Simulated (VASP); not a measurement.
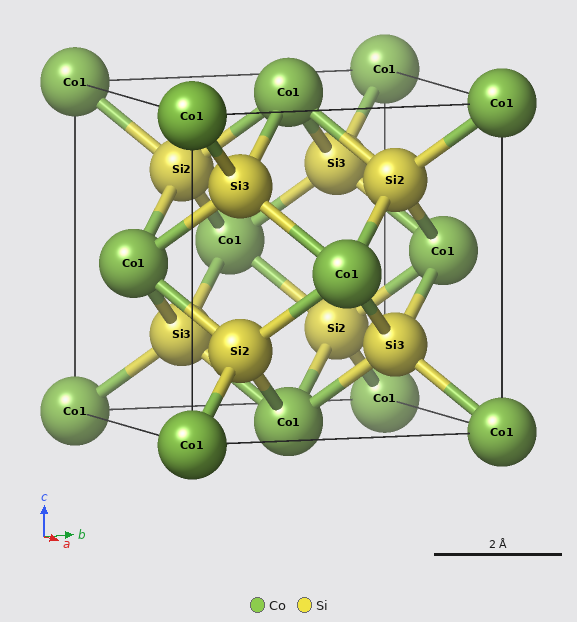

The input geometry (ball-and-stick view of the cell 4 times as large as that of the calculation, set on its symmetry axes, seen slightly off an axis; atoms are numbered from 1 in the order of the input). An atom can appear more than once, as a periodic image. Near neighbours in the periodic cell (some may lie outside the picture): Co has 8 Si at 2.27 Å; Si has 4 Co at 2.27 Å.

**Run report: CoSi2, single-point calculation at one volume of an equation of state (part 1 of 2)**

System: CoSi2 (3 atoms in the cell).
Method: Kohn-Sham DFT of a periodic cell, PBEsol, VASP PAW PBE potentials, recommended, spin-polarised (VASP 6.6.1).

The structure derives from an entry of the Crystallography Open Database.

## INCAR
```
SYSTEM = CoSi2
PREC = Accurate
ENCUT = 520
EDIFF = 1E-7
ISMEAR = -1
SIGMA = 0.05
LREAL = .False.
LASPH = .True.
NELM = 100
ALGO = Fast
ISIF = 2
LWAVE = .False.
LCHARG = .False.
ISPIN = 2
MAGMOM = 2 0 0
LORBIT = 11
LMAXMIX = 4
GGA = PS
```

## KPOINTS
```
regular mesh
0
Gamma
  8 8 8
  0 0 0
```

## POSCAR
```
CoSi2                                   
1.0
    0.0000000000      2.6204727512      2.6204727512
    2.6204727512      0.0000000000      2.6204727512
    2.6204727512      2.6204727512     -0.0000000000
  Co              Si            
     1     2
Direct
     0.0000000000000000    0.0000000000000000    0.0000000000000000
     0.7500000000000000    0.7500000000000000    0.7500000000000000
     0.2500000000000000    0.2500000000000000    0.2500000000000000
```

Run on 1 thread of AMD EPYC (Zen 5), 192 GiB of memory available, shared host.

Run as:
```bash
cat potpaw_PBE.64/Co/POTCAR potpaw_PBE.64/Si/POTCAR > POTCAR
mpirun -np 1 vasp_std > vasp.out
```

## OSZICAR
```
N       E                     dE             d eps       ncg     rms          rms(c)
DAV:   1     0.683041385142E+02    0.68304E+02   -0.72029E+03  1508   0.127E+03
DAV:   2    -0.178939939894E+02   -0.86198E+02   -0.79426E+02  1533   0.243E+02
DAV:   3    -0.220972100292E+02   -0.42032E+01   -0.40689E+01  1985   0.614E+01
DAV:   4    -0.221925452966E+02   -0.95335E-01   -0.95197E-01  1762   0.858E+00
DAV:   5    -0.221954262805E+02   -0.28810E-02   -0.28806E-02  2035   0.157E+00    0.179E+01
RMM:   6    -0.259254547398E+02   -0.37300E+01   -0.34086E+01  1730   0.805E+01    0.182E+01
RMM:   7    -0.209831524671E+02    0.49423E+01   -0.11732E+01  1508   0.498E+01    0.392E+00
RMM:   8    -0.209685554819E+02    0.14597E-01   -0.27447E-01  1650   0.373E+00    0.192E+00
RMM:   9    -0.209471370969E+02    0.21418E-01   -0.63452E-02  1680   0.211E+00    0.130E+00
RMM:  10    -0.209458542929E+02    0.12828E-02   -0.15833E-02  1831   0.966E-01    0.360E-01
RMM:  11    -0.209456257001E+02    0.22859E-03   -0.40620E-03  1841   0.564E-01    0.234E-01
RMM:  12    -0.209457355923E+02   -0.10989E-03   -0.11923E-03  2005   0.329E-01    0.921E-02
RMM:  13    -0.209457367270E+02   -0.11347E-05   -0.25716E-04  1889   0.125E-01    0.384E-02
RMM:  14    -0.209457425957E+02   -0.58686E-05   -0.67842E-05  2114   0.695E-02    0.246E-02
RMM:  15    -0.209457437499E+02   -0.11542E-05   -0.11851E-05  2068   0.261E-02    0.642E-03
RMM:  16    -0.209457442735E+02   -0.52360E-06   -0.21331E-06  1925   0.120E-02    0.294E-03
RMM:  17    -0.209457443689E+02   -0.95416E-07   -0.40563E-07  1414   0.531E-03
   1 F= -.20945744E+02 E0= -.20941725E+02  d E =-.803863E-02  mag=     0.0000
```

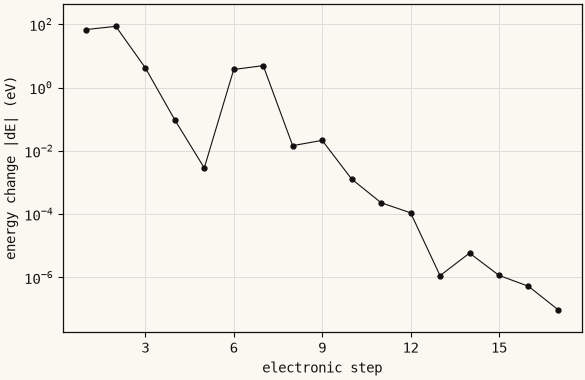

Convergence of the self-consistent field: energy change |dE| against the electronic step. It takes 17 electronic steps. The density is held fixed in the first few steps, and dE rises again when its update begins.

## Parts of OUTCAR
```
SYSTEM = CoSi2
   PREC = Accurate
   ENCUT = 520
   EDIFF = 1E-7
   ISMEAR = -1
   LREAL = .False.
   LASPH = .True.
   NELM = 100
   ISIF = 2
   ISPIN = 2
   LORBIT = 11
   GGA = PS

 ion  position               nearest neighbor table
   1  0.000  0.000  0.000-   2 2.27   2 2.27   2 2.27   2 2.27   3 2.27   3 2.27   3 2.27   3 2.27

   2  0.750  0.750  0.750-   1 2.27   1 2.27   1 2.27   1 2.27   3 2.62   3 2.62   3 2.62   3 2.62
                             3 2.62   3 2.62
   3  0.250  0.250  0.250-   1 2.27   1 2.27   1 2.27   1 2.27   2 2.62   2 2.62   2 2.62   2 2.62
                             2 2.62   2 2.62

  LATTYP: Found a face centered cubic cell.
 ALAT       =     5.2409455024

  Lattice vectors:

 A1 = (   0.0000000000,   2.6204727512,   2.6204727512)
 A2 = (   2.6204727512,   0.0000000000,   2.6204727512)
 A3 = (   2.6204727512,   2.6204727512,   0.0000000000)

Analysis of symmetry for initial positions (statically):
=====================================================================
 Subroutine PRICEL returns:
 Original cell was already a primitive cell.

 Routine SETGRP: Setting up the symmetry group for a
 face centered cubic supercell.

 Subroutine GETGRP returns: Found 48 space group operations
 (whereof 48 operations were pure point group operations)
 out of a pool of 48 trial point group operations.

The static configuration has the point symmetry O_h .

Analysis of symmetry for dynamics (positions and initial velocities):
=====================================================================
 Subroutine PRICEL returns:
 Original cell was already a primitive cell.

 Routine SETGRP: Setting up the symmetry group for a
 face centered cubic supercell.

 Subroutine GETGRP returns: Found 48 space group operations
 (whereof 48 operations were pure point group operations)
 out of a pool of 48 trial point group operations.

The dynamic configuration has the point symmetry O_h .

Analysis of structural, dynamic, and magnetic symmetry:
=====================================================================
 Subroutine PRICEL returns:
 Original cell was already a primitive cell.

 Routine SETGRP: Setting up the symmetry group for a
 face centered cubic supercell.

 Subroutine GETGRP returns: Found 48 space group operations
 (whereof 48 operations were pure point group operations)
 out of a pool of 48 trial point group operations.

The overall configuration has the point symmetry O_h .

 Subroutine INISYM returns: Found 48 space group operations
 (whereof 48 operations are pure point group operations),
 and found     1 'primitive' translations

----------------------------------------------------------------------------------------

                                     Primitive cell

  volume of cell :      35.9889

  direct lattice vectors                    reciprocal lattice vectors
     0.000000000  2.620472751  2.620472751    -0.190805266  0.190805266  0.190805266
     2.620472751  0.000000000  2.620472751     0.190805266 -0.190805266  0.190805266
     2.620472751  2.620472751  0.000000000     0.190805266  0.190805266 -0.190805266

  length of vectors
     3.705908105  3.705908105  3.705908105     0.330484415  0.330484415  0.330484415

  position of ions in fractional coordinates (direct lattice)
     0.000000000  0.000000000  0.000000000
     0.750000000  0.750000000  0.750000000
     0.250000000  0.250000000  0.250000000

  ion indices of the primitive-cell ions
   primitive index   ion index
                 1           1
                 2           2
                 3           3

----------------------------------------------------------------------------------------

 KPOINTS: regular mesh

Automatic generation of k-mesh.
 Grid dimensions read from file:
 generate k-points for:    8    8    8

 Generating k-lattice:

  Cartesian coordinates                     Fractional coordinates (reciprocal lattice)
    -0.023850658  0.023850658  0.023850658     0.125000000  0.000000000  0.000000000
     0.023850658 -0.023850658  0.023850658     0.000000000  0.125000000  0.000000000
     0.023850658  0.023850658 -0.023850658     0.000000000  0.000000000  0.125000000

  Length of vectors
     0.041310552  0.041310552  0.041310552

  Shift w.r.t. Gamma in fractional coordinates (k-lattice)
     0.000000000  0.000000000  0.000000000

 Subroutine IBZKPT returns following result:
 ===========================================

 Found     29 irreducible k-points:

 Following reciprocal coordinates:
            Coordinates               Weight
  0.000000  0.000000  0.000000      1.000000
  0.125000  0.000000  0.000000      8.000000
  0.250000  0.000000  0.000000      8.000000
  0.375000  0.000000  0.000000      8.000000
  0.500000  0.000000  0.000000      4.000000
  0.125000  0.125000  0.000000      6.000000
  0.250000  0.125000  0.000000     24.000000
  0.375000  0.125000  0.000000     24.000000
  0.500000  0.125000  0.000000     24.000000
 -0.375000  0.125000  0.000000     24.000000
 -0.250000  0.125000  0.000000     24.000000
 -0.125000  0.125000  0.000000     12.000000
  0.250000  0.250000  0.000000      6.000000
  0.375000  0.250000  0.000000     24.000000
  0.500000  0.250000  0.000000     24.000000
 -0.375000  0.250000  0.000000     24.000000
 -0.250000  0.250000  0.000000     12.000000
  0.375000  0.375000  0.000000      6.000000
  0.500000  0.375000  0.000000     24.000000
 -0.375000  0.375000  0.000000     12.000000
  0.500000  0.500000  0.000000      3.000000
  0.375000  0.250000  0.125000     24.000000
  0.500000  0.250000  0.125000     48.000000
 -0.375000  0.250000  0.125000     24.000000
 [... further k-points ...]
   k-points           NKPTS =     29   k-points in BZ     NKDIM =     29   number of bands    NBANDS=     13
   number of dos      NEDOS =    301   number of ions     NIONS =      3
   total plane-waves  NPLWV =  21952
   dimension x,y,z NGX =    28 NGY =   28 NGZ =   28
   dimension x,y,z NGXF=    56 NGYF=   56 NGZF=   56
   ions per type =               1   2
   NGX,Y,Z   is equivalent  to a cutoff of  12.56, 12.56, 12.56 a.u.
   NGXF,Y,Z  is equivalent  to a cutoff of  25.12, 25.12, 25.12 a.u.
 SYSTEM =  CoSi2
   PREC   = accura    normal or accurate (medium, high low for compatibility)
   ISTART =      0    job   : 0-new  1-cont  2-samecut
   ICHARG =      2    charge: 1-file 2-atom 10-const
   ISPIN  =      2    spin polarized calculation?
   LNONCOLLINEAR =      F non collinear calculations
   LSORBIT =      F    spin-orbit coupling
   LASPH  =      T    aspherical Exc in radial PAW
   ENCUT  =  520.0 eV  38.22 Ry    6.18 a.u.   6.89  6.89  6.89*2*pi/ulx,y,z
   NELM   =    100;   NELMIN=  2; NELMDL= -5     # of ELM steps
   EDIFF  = 0.1E-06   stopping-criterion for ELM
   LREAL  =      F    real-space projection
   EDIFFG = 0.1E-05   stopping-criterion for IOM
   NSW    =      0    number of steps for IOM
   IBRION =     -1    ionic relax: 0-MD 1-quasi-New 2-CG
   NFREE  =      0    steps in history (QN), initial steepest desc. (CG)
   ISIF   =      2    stress and relaxation
   ISYM   =      2    0-nonsym 1-usesym 2-fastsym
   POTIM  = 0.5000    time-step for ionic-motion
   TEBEG  =    0.0;   TEEND  =   0.0 temperature during run
   PSTRESS=    0.0 pullay stress
   NELECT =      17.0000    total number of electrons
   NUPDOWN=      -1.0000    fix difference up-down
   EMIN   =  10.00;   EMAX   =-10.00  energy-range for DOS
   EFERMI =   0.00;   METHOD = LEGACY
   ISMEAR =    -1;   SIGMA  =   0.05  broadening in eV -4-tet -1-fermi 0-gaus
   EFERMI_NEDOS =   21; number of points for ismear=-14 and -15
   IALGO  =     68    algorithm
   IMIX   =      4    mixing-type and parameters
     AMIX     =   0.40;   BMIX     =  1.00
     AMIX_MAG =   1.60;   BMIX_MAG =  1.00
  volume/ion in A,a.u.               =      12.00        80.96
  Fermi-wavevector in a.u.,A,eV,Ry     =   1.274974  2.409352 22.117085  1.625560
  Thomas-Fermi vector in A             =   2.407713
   LORBIT       =     11    0 simple, 1 ext, 2 COOP (PROOUT), +10 PAW based schemes
   GGA     = PS    functional components
   LHFCALC =     F    Hartree Fock is set to
   AEXX    =    0.0000 exact exchange contribution
   IVDW    =     0    specifies the selected vdW correction
   LEPSILON=     F    determine dielectric tensor
   LRPA    =     F    only Hartree local field effects (RPA)
 spin polarized calculation
 RMM-DIIS sequential band-by-band and
  energy-cutoff  :      520.00
```

Time and hardware: the PBEsol equation of state behind this (3 atoms in its input) needed 24 s of wall time on one MPI rank of AMD EPYC 9R45 (Zen 5). The machine was shared with other jobs, which can slow a run.
